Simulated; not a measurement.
# CaAl2SiO6 (C2): the host for defect calculations

Aim: the runs on the perfect crystal CaAl2SiO6 (C2) that a defect calculation needs first.

Method: plane-wave PAW DFT, PBEsol; relaxation of the host's cell and atoms; PAW set soft_1, in the first sound run; inputs show where later runs differ.

## 1. The starting structure

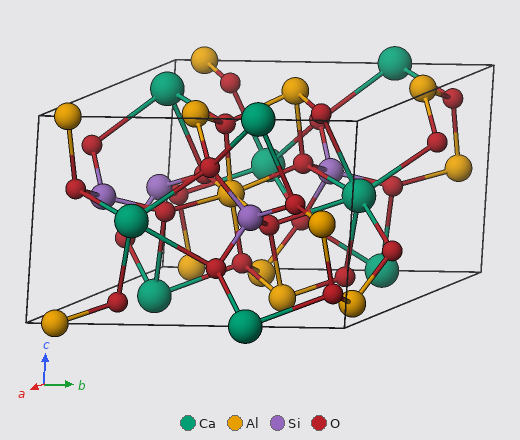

The starting structure, seen slightly off an axis (calcium teal, aluminium orange, silicon purple, oxygen red). This picture shows the conventional cell, with its axes. Some periodic images of atoms are drawn too.

## 2. Host cell relaxation

Lattice and positions are set free, within the symmetry that the program keeps.

cell/input.yaml

```yaml
crystal:
  lattice:
    - [4.860545, -4.360734, 0.0]
    - [4.860545, 4.360734, 0.0]
    - [-1.478667, 0.0, 5.128195]
  atoms:
    - { symbol: Ca, position: [0.311277, 0.688723, 0.0] }
    - { symbol: Ca, position: [0.68912, 0.31088, 0.5] }
    - { symbol: Al, position: [0.383893, 0.186056, 0.961428] }
    - { symbol: Al, position: [0.813944, 0.616107, 0.038572] }
    - { symbol: Al, position: [0.90928, 0.09072, 0.0] }
    - { symbol: Al, position: [0.091094, 0.908906, 0.5] }
    - { symbol: Si, position: [0.613856, 0.805116, 0.533893] }
    - { symbol: Si, position: [0.194884, 0.386144, 0.466107] }
    - { symbol: O, position: [0.177997, 0.013126, 0.862444] }
    - { symbol: O, position: [0.64214, 0.101647, 0.071364] }
    - { symbol: O, position: [0.370451, 0.34244, 0.72357] }
    - { symbol: O, position: [0.986874, 0.822003, 0.137556] }
    - { symbol: O, position: [0.898353, 0.35786, 0.928636] }
    - { symbol: O, position: [0.65756, 0.629549, 0.27643] }
    - { symbol: O, position: [0.804632, 0.969071, 0.618457] }
    - { symbol: O, position: [0.374644, 0.902052, 0.446195] }
    - { symbol: O, position: [0.62218, 0.671057, 0.763628] }
    - { symbol: O, position: [0.030929, 0.195368, 0.381543] }
    - { symbol: O, position: [0.097948, 0.625356, 0.553805] }
    - { symbol: O, position: [0.328943, 0.37782, 0.236372] }
basis:
  ecutwfc: 420
  xc_grid: 2
hamiltonian:
  xc: pbesol
  pseudopotentials: { kind: paw, paw: { folder: soft_1 }, xc_functional: pbe }
kpoints:
  mp_grid: { grid: [5, 5, 6] }
scf:
  occupations: { method: fixed }
  max_iter: 100
relax:
  f_tol: 0.005
  max_steps: 60
  cell: {}
output:
  forces: true
  stress: true
checkpoint:
  write: "../cell.run"
  compress: false
  write_wavefunctions: false
  write_every: 100000
```

The run is started by

```sh
> dft run input.yaml --threads 4 --pin off --max-ram 15073MiB --backend cpu --events-out ev --progress --plain --runs-dir out
```

Numbers of over 12 decimals in the logs are rounded to 6 here.

The log of the run:

```text
[... repeated set-up lines and file paths are left out, and long positions are rounded to six places ...]
Engine: dft, aarch64-unknown-linux-gnu
Pseudopotentials: kind: paw
Pseudopotential: Ca, paw, valence charge 10, recommended cutoff 420 eV (normal), soft_1/Ca.paw
Pseudopotential: Al, paw, valence charge 3, recommended cutoff 420 eV (normal), soft_1/Al.paw
Pseudopotential: Si, paw, valence charge 4, recommended cutoff 420 eV (normal), soft_1/Si.paw
Pseudopotential: O, paw, valence charge 6, recommended cutoff 420 eV (normal), soft_1/O.paw
Functional definition: PBEsol
  exchange = pbesol_x
  correlation = pbesol_c
Crystal: 20 atoms, lattice volume = 217.390 Å³
Basis set: ecut = 420 eV, 4249 PW (Γ), exchange–correlation on 90×90×72 points (8 copies of the dense FFT grid, shifted against one another)
Bands: 76, of which v1, the nominal top of the filled ones, is band 56 counted from 1 (55 counted from 0)
Symmetry: 2 space group operations
Space group: C2 (ITA 5), of the structure as read, at distance tolerance 6.0e-5 Å
k-points: 48 of 150 (time reversal used)
Non-local potential: Ca, projectors of the file, l = 0: 3, l = 1: 2, l = 2: 2
Non-local potential: Al, projectors of the file, l = 0: 2, l = 1: 2, l = 2: 1
Non-local potential: Si, projectors of the file, l = 0: 2, l = 1: 2, l = 2: 1
Non-local potential: O, projectors of the file, l = 0: 2, l = 1: 2, l = 2: 1
PAW form: soft (Blöchl's): semilocal exchange-correlation on the pseudo side does not see the compensation charge
PAW frozen core: Ca, regenerated for the run's functional, and the local potential with it (the file was generated under x = pbe(κ = 0.804, μ = 0.219515), c = pbe(β = 0.066725))
PAW frozen core: Al, regenerated for the run's functional, and the local potential with it (the file was generated under x = pbe(κ = 0.804, μ = 0.219515), c = pbe(β = 0.066725))
PAW frozen core: Si, regenerated for the run's functional, and the local potential with it (the file was generated under x = pbe(κ = 0.804, μ = 0.219515), c = pbe(β = 0.066725))
PAW frozen core: O, regenerated for the run's functional, and the local potential with it (the file was generated under x = pbe(κ = 0.804, μ = 0.219515), c = pbe(β = 0.066725))
PAW one-centre angular grid: Ca, 110 points (default); XC on 64 Gauss nodes
PAW one-centre angular grid: Al, 110 points (default); XC on 64 Gauss nodes
PAW one-centre angular grid: Si, 110 points (default); XC on 64 Gauss nodes
PAW one-centre angular grid: O, 110 points (default); XC on 64 Gauss nodes
Initial density: superposition of atomic densities (chi_scale 0.1, normalization cell, long waves kept (reshape's long-wave potential 0.16 eV rms))
Initial wavefunctions: pseudopotential atomic-orbital guess
Functional: x = pbesol(κ = 0.804, μ = 0.123457), c = pbesol(β = 0.046)
SCF iter   1: F=—  HF=-13698.296054 eV  |F-HF|=—  |Δ(HF+E_count)|=         —  Δρ=8.86e-2  dr2=2.52e1  ethr=3.10e-3  ⟨swp⟩=7.6  Hψ=14727  notcnv=0  defer=777
preconditioner: auto → Resta (q_TF=auto, 2.443 Å⁻¹)  ε∞=3.6  [insulator: Δε(μ)=4.300 eV  Ē_g=16.224 eV  n_scr=46 (ndim 8)  ℏωp=26.2 eV  f_vac=0.000  ε∞_Penn≈3.6]
SCF iter   2: F=—  HF=-13691.168563 eV  |F-HF|=—  |Δ(HF+E_count)|=    7.13e0  Δρ=3.98e-2  dr2=4.65e0  ethr=3.10e-3  ⟨swp⟩=5.1  Hψ=8181  notcnv=0  defer=802
SCF iter   3: F=—  HF=-13689.802022 eV  |F-HF|=—  |Δ(HF+E_count)|=    1.37e0  Δρ=1.44e-2  dr2=5.30e-1  ethr=3.10e-3  ⟨swp⟩=5.4  Hψ=9573  notcnv=0  defer=382
automatic band count: iteration 3 solves 67 bands in place of 76: the levels show a gap, and the empty bands left out lie too high to hold charge; the band table lists the bands solved (type scf.n_extra_bands for more)
SCF iter   4: F=—  HF=-13689.701961 eV  |F-HF|=—  |Δ(HF+E_count)|=   1.00e-1  Δρ=5.32e-3  dr2=4.10e-2  ethr=4.73e-4  ⟨swp⟩=4.1  Hψ=5675  notcnv=0  defer=429
SCF iter   5: F=—  HF=-13689.703217 eV  |F-HF|=—  |Δ(HF+E_count)|=   1.26e-3  Δρ=1.95e-3  dr2=6.66e-3  ethr=3.66e-5  ⟨swp⟩=4.0  Hψ=5373  notcnv=0  defer=432
SCF iter   6: F=—  HF=-13689.703046 eV  |F-HF|=—  |Δ(HF+E_count)|=   1.71e-4  Δρ=6.38e-4  dr2=7.84e-4  ethr=5.95e-6  ⟨swp⟩=2.9  Hψ=5006  notcnv=0  defer=432
SCF iter   7: F=—  HF=-13689.703315 eV  |F-HF|=—  |Δ(HF+E_count)|=   2.69e-4  Δρ=1.60e-4  dr2=5.76e-5  ethr=7.00e-7  ⟨swp⟩=2.0  Hψ=4849  notcnv=0  defer=432
SCF iter   8: F=—  HF=-13689.703355 eV  |F-HF|=—  |Δ(HF+E_count)|=   4.01e-5  Δρ=1.10e-4  dr2=1.97e-5  ethr=5.14e-8  ⟨swp⟩=2.0  Hψ=5343  notcnv=0  defer=427
SCF iter   9: F=—  HF=-13689.703352 eV  |F-HF|=—  |Δ(HF+E_count)|=   3.34e-6  Δρ=1.99e-5  dr2=5.94e-7  ethr=1.76e-8  ⟨swp⟩=2.0  Hψ=5025  notcnv=0  defer=429
SCF iter  10: F=-13689.703352 eV  HF=-13689.703352 eV  |F-HF|=6.89e-9  |Δ(HF+E_count)|=   2.31e-7  Δρ=3.88e-6  dr2=2.84e-8  ethr=8.93e-11  ⟨swp⟩=4.1  Hψ=11379  notcnv=0
SCF 1 converged in 10 iterations: F = -13689.703352 eV  dr2 = 2.84e-8
  greatest PAW one-centre occupation: 0.995 electrons in one spin orbital (limit 2), on the Ca atom at site 0 (counted from 0), in its partial waves of l = 0
relax step   1: F+E_penalty+E_count = -13689.70335198 eV  Δ(F+E_penalty+E_count) = +0.000e0 eV  max|allowed force component| = 7.942e-2 eV/Å  Δτ_max = 0.0000 Å  P = -4.487 GPa  Ω = 217.390 Å³  (10 SCF iters, dr2 threshold 1.00e-7 eV, accepted)
[... the SCF cycles and remarks between the steps are left out from here to the last step ...]
relax step   2: F+E_penalty+E_count = -13689.79276985 eV  Δ(F+E_penalty+E_count) = -8.942e-2 eV  max|allowed force component| = 7.370e-2 eV/Å  Δτ_max = 0.0224 Å  P = -1.725 GPa  Ω = 213.026 Å³  energy of the carried Pulay correction = +1.121e-2 eV  (6 SCF iters, dr2 threshold 2.00e-6 eV, accepted)
relax step   3: F+E_penalty+E_count = -13689.81142135 eV  Δ(F+E_penalty+E_count) = -1.865e-2 eV  max|allowed force component| = 4.989e-2 eV/Å  Δτ_max = 0.0117 Å  P = +0.029 GPa  Ω = 210.789 Å³  energy of the carried Pulay correction = +1.704e-2 eV  (6 SCF iters, dr2 threshold 2.00e-6 eV, accepted)
relax step   4: F+E_penalty+E_count = -13689.81225433 eV  Δ(F+E_penalty+E_count) = -8.330e-4 eV  max|allowed force component| = 3.766e-2 eV/Å  Δτ_max = 0.0039 Å  P = +0.045 GPa  Ω = 210.791 Å³  energy of the carried Pulay correction = +1.704e-2 eV  (5 SCF iters, dr2 threshold 1.56e-7 eV, accepted)
relax step   5: F+E_penalty+E_count = -13689.81251704 eV  Δ(F+E_penalty+E_count) = -2.627e-4 eV  max|allowed force component| = 2.946e-2 eV/Å  Δτ_max = 0.0060 Å  P = -0.007 GPa  Ω = 210.794 Å³  energy of the carried Pulay correction = +1.703e-2 eV  (5 SCF iters, dr2 threshold 8.87e-8 eV, accepted)
relax step   6: F+E_penalty+E_count = -13689.81262540 eV  Δ(F+E_penalty+E_count) = -1.084e-4 eV  max|allowed force component| = 5.623e-3 eV/Å  Δτ_max = 0.0016 Å  P = +0.001 GPa  Ω = 210.798 Å³  energy of the carried Pulay correction = +1.702e-2 eV  (5 SCF iters, dr2 threshold 5.42e-8 eV, accepted)
relax step   7: F+E_penalty+E_count = -13689.81264723 eV  Δ(F+E_penalty+E_count) = -2.183e-5 eV  max|allowed force component| = 2.636e-3 eV/Å  Δτ_max = 0.0005 Å  P = +0.001 GPa  Ω = 210.792 Å³  energy of the carried Pulay correction = +1.703e-2 eV  (5 SCF iters, dr2 threshold 1.98e-9 eV, accepted)
relax step   8: F+E_penalty+E_count = -13689.79827654 eV  Δ(F+E_penalty+E_count) = +1.437e-2 eV  max|allowed force component| = 2.598e-3 eV/Å  Δτ_max = 0.0000 Å  P = -0.135 GPa  Ω = 210.792 Å³  stress off target by 1.38e-1 GPa  SCF on the basis re-selected at this cell (its energy is not comparable with the rows above)  (6 SCF iters)
relax step   9: F+E_penalty+E_count = -13689.79888706 eV  Δ(F+E_penalty+E_count) = -6.105e-4 eV  max|allowed force component| = 2.141e-3 eV/Å  Δτ_max = 0.0015 Å  P = -0.006 GPa  Ω = 210.595 Å³  energy of the carried Pulay correction = +5.198e-4 eV  (5 SCF iters, dr2 threshold 4.75e-8 eV, accepted)
iter 1 solved again at ethr=3.71e-7 eV; its pass at ethr=3.10e-3 eV (dr2=4.16e-4 eV) is discarded
SCF iter   1: F=—  HF=-13689.798340 eV  |F-HF|=—  |Δ(HF+E_count)|=         —  Δρ=9.58e-6  dr2=6.70e-8  ethr=3.71e-7  ⟨swp⟩=3.9  Hψ=22485  notcnv=0  defer=864
eigensolver tolerance schedule: the retry pair's looser diagonalisation over-reported the residual by 6198.23 of it (diagonalisation noise at 2.87 of the residual, at the tolerance the schedule requests for it); [...]
SCF iter   2: F=—  HF=-13689.798355 eV  |F-HF|=—  |Δ(HF+E_count)|=   1.53e-5  Δρ=4.26e-6  dr2=1.83e-8  ethr=5.98e-11  ⟨swp⟩=3.0  Hψ=7294  notcnv=0  defer=864
SCF iter   3: F=—  HF=-13689.798355 eV  |F-HF|=—  |Δ(HF+E_count)|=   2.43e-9  Δρ=2.37e-6  dr2=4.26e-9  ethr=1.63e-11  ⟨swp⟩=2.8  Hψ=4841  notcnv=0  defer=864
SCF iter   4: F=—  HF=-13689.798355 eV  |F-HF|=—  |Δ(HF+E_count)|=   3.44e-9  Δρ=6.13e-7  dr2=6.15e-10  ethr=3.80e-12  ⟨swp⟩=2.0  Hψ=4703  notcnv=0  defer=864
SCF iter   5: F=-13689.798355 eV  HF=-13689.798355 eV  |F-HF|=4.18e-11  |Δ(HF+E_count)|=  9.09e-12  Δρ=2.79e-7  dr2=1.16e-10  ethr=1.00e-12  ⟨swp⟩=5.0  Hψ=11373  notcnv=0
SCF 10 converged in 5 iterations: F = -13689.798355 eV  dr2 = 1.16e-10
relax step  10: F+E_penalty+E_count = -13689.79835511 eV  Δ(F+E_penalty+E_count) = +5.319e-4 eV  max|allowed force component| = 2.135e-3 eV/Å  Δτ_max = 0.0000 Å  P = -0.008 GPa  Ω = 210.595 Å³  stress off target by 1.43e-2 GPa  SCF on the basis re-selected at this cell (its energy is not comparable with the rows above)  (5 SCF iters)
basis re-selected at this cell: Δ(F+E_penalty+E_count) = +5.319e-4 eV, ΔP = -0.003 GPa vs the last step (what re-selecting the basis moved, of the pressure what is left beyond the Pulay correction that the steps carried, after the strain that the cell walked [...]
SCF converged after 5 iterations
Free energy (F): -13689.798355 eV
Harris-Foulkes:  -13689.798355 eV  (|F-HF|=4.18e-11)
Internal energy: -13689.798355 eV  (E = F + TS)
E sigma→0 (E₀):  -13689.798355 eV
Fermi energy:    6.662497 eV
--- Per-component energies (eV) ---
  E_band       = -265.285895
  E_kinetic    = 2754.938016
  E_local      = -5556.328109  (includes V_loc(G=0)·N_el)
  E_nonlocal   = 897.200584
  E_hartree    = 1984.370290
  E_xc         = -1379.268372
  E_vxc        = -1639.264389  (∫ρ·V_xc dr)
  E_paw        = -6400.767902  (= ΣΔE_a)
  E_vpaw       = -690.582358  (= ΣTr[D̂ρ^β])
  E_aug_tail   = 0.009559  (compensation charges beyond the density's cutoff)
  E_ewald      = -5990.753143
  E_core_change = 0.800722  (= ΣΔE_core)
  E_smearing   = -0.000000  (= −TS)
  E_closure    = -0.000000  (closes the sum)
  Σ components = -13689.798355   (vs F -13689.798355, Δ=0.00e0)
--- Forces (eV/Å), atoms counted from 1 ---
  atom   1  Ca    -0.00000000    -0.00038482    -0.00000000
  atom   2  Ca     0.00000000     0.00085277     0.00000000
  atom   3  Al    -0.00015008     0.00015140     0.00005125
  atom   4  Al     0.00015008     0.00015140    -0.00005125
  atom   5  Al     0.00000000    -0.00146273     0.00000000
  atom   6  Al     0.00000000    -0.00076934     0.00000000
  atom   7  Si    -0.00085782     0.00011019    -0.00106710
  atom   8  Si     0.00085782     0.00011019     0.00106710
  atom   9  O     -0.00021223     0.00079246    -0.00045643
  atom  10  O      0.00034096    -0.00080939    -0.00087902
  atom  11  O     -0.00034281    -0.00036113    -0.00037117
  atom  12  O      0.00021223     0.00079246     0.00045643
  atom  13  O     -0.00034096    -0.00080939     0.00087902
  atom  14  O      0.00034281    -0.00036113     0.00037117
  atom  15  O     -0.00180796     0.00083080     0.00111465
  atom  16  O      0.00117434    -0.00136711     0.00070525
  atom  17  O      0.00023753     0.00153437    -0.00213457
  atom  18  O      0.00180796     0.00083080    -0.00111465
  atom  19  O     -0.00117434    -0.00136711    -0.00070525
  atom  20  O     -0.00023753     0.00153437     0.00213457
  max |Σ_I F_I| component: 9.46e-7 eV/Å
--- Stress (GPa, compression-positive) ---
       -0.008054       0.000000       0.005392
        0.000000      -0.014264       0.000000
        0.005386       0.000000      -0.002486
  P = ⅓ Tr σ = -0.0083 GPa (-0.083 kbar)
--- Relaxed structure (8 steps of the walk, 8 accepted, 2 SCFs on fresh bases) ---
  F+E_penalty+E_count = -13689.79835511 eV   max|allowed force component| = 2.135e-3 eV/Å   (the final SCF, on the basis selected at the relaxed cell)
  cell:  # Å, volume = 210.5947 Å³
    - [4.812597, -4.311331, 0.00686157]
    - [4.812597, 4.311331, 0.00686157]
    - [-1.456841, 1.1040317888024621e-17, 5.072812]
  atoms:
    - { symbol: Ca, position: [0.311840, 0.688160, 4.336808689942018e-19] }
    - { symbol: Ca, position: [0.688077, 0.311923, 0.5] }
    - { symbol: Al, position: [0.384877, 0.185307, 0.962380] }
    - { symbol: Al, position: [0.814693, 0.615123, 0.037620] }
    - { symbol: Al, position: [0.911224, 0.088776, 1.0842021724855044e-18] }
    - { symbol: Al, position: [0.089803, 0.910197, 0.5] }
    - { symbol: Si, position: [0.613053, 0.805564, 0.532971] }
    - { symbol: Si, position: [0.194436, 0.386947, 0.467029] }
    - { symbol: O, position: [0.178853, 0.011818, 0.863368] }
    - { symbol: O, position: [0.643769, 0.100292, 0.075029] }
    - { symbol: O, position: [0.373224, 0.342962, 0.723875] }
    - { symbol: O, position: [0.988182, 0.821147, 0.136632] }
    - { symbol: O, position: [0.899708, 0.356231, 0.924971] }
    - { symbol: O, position: [0.657038, 0.626776, 0.276125] }
    - { symbol: O, position: [0.804974, 0.969676, 0.617514] }
    - { symbol: O, position: [0.373351, 0.904861, 0.443835] }
    - { symbol: O, position: [0.618765, 0.671332, 0.764337] }
    - { symbol: O, position: [0.030324, 0.195026, 0.382486] }
    - { symbol: O, position: [0.095139, 0.626649, 0.556165] }
    - { symbol: O, position: [0.328668, 0.381235, 0.235663] }
```

Elapsed: 3.1 min, on 4 threads of Arm Neoverse V1, shared host; peak memory 0.95 GiB.

The steps of the relaxation:

```tsv
step	energy less that of the first step (eV)	largest force component (eV/Å)	pressure (GPa)	volume (Å³)
1	0.0000	0.0794	-4.49	217.39
2	-0.0894	0.0737	-1.72	213.03
3	-0.1081	0.0499	0.03	210.79
4	-0.1089	0.0377	0.05	210.79
5	-0.1092	0.0295	-0.01	210.79
6	-0.1093	0.0056	0.00	210.80
7	-0.1093	0.0026	0.00	210.79
8	-0.0949	0.0026	-0.13	210.79
9	-0.0955	0.0021	-0.01	210.59
10*	-0.0950	0.0021	-0.01	210.59
```

Relaxation steps marked * repeat the geometry before them on a plane-wave basis chosen anew for their cell, so energy and pressure can jump there. The log counts 2 steps on a newly chosen plane-wave basis, not all of them marked here; energy and pressure can jump at such steps.

The run keeps the 2 symmetry operations that it works with, so distortions that break them were not tested.

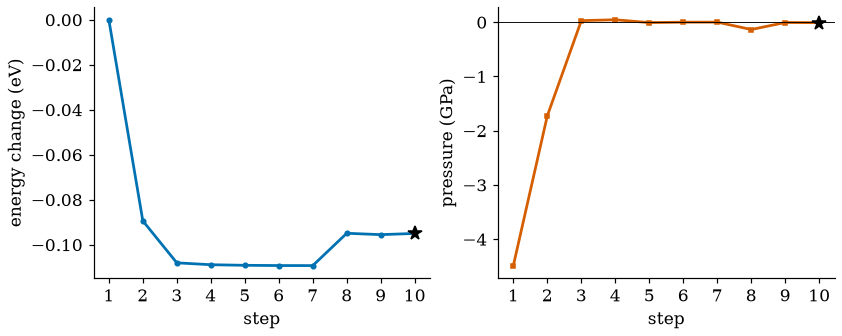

Energy and pressure along the relaxation. Stars mark steps on a basis chosen anew.

```tsv
cell as run	before	after	change
a (Å)	6.530	6.461	-1.1 %
b (Å)	6.530	6.461	-1.1 %
c (Å)	5.337	5.278	-1.1 %
α (°)	101.90	101.80	-0.1 %
β (°)	101.90	101.80	-0.1 %
γ (°)	83.79	83.71	-0.1 %
volume (Å³/atom)	10.87	10.53	-3.1 %
```

The atoms that moved most (Å, as changes of fractional coordinates times the final cell):

```tsv
atom	dx	dy	dz	length
O16	0.011	0.018	-0.012	0.024
O19	-0.011	0.018	0.012	0.024
O10	-0.004	-0.013	0.019	0.023
O13	0.004	-0.013	-0.019	0.023
O17	-0.016	0.016	0.004	0.023
O20	0.016	0.016	-0.004	0.023
O11	0.015	-0.010	0.002	0.018
O14	-0.015	-0.010	-0.002	0.018
```

This step gave:

```yaml
pressure: -0.008268 GPa
```

The relaxation ends with a largest force component of 0.0021 eV/Å and a pressure of -0.01 GPa.

(Part 1 of 4 ends here.)

[Logs are printed without paths, hosts, clocks, repeated set-up lines and the standing remarks that a program may print on its own settings, such as how far it seeks lower states.]

[Hosts, paths, dates, database ids (printed as entryN), source tags and the programs' standing remarks are cut or masked in the printed files.]

[Runs of the host that timed out are not shown.]

[For some hosts the program warned that the k-mesh of the response run may be too coarse for force constants and the static dielectric constant; such warnings are not always shown.]
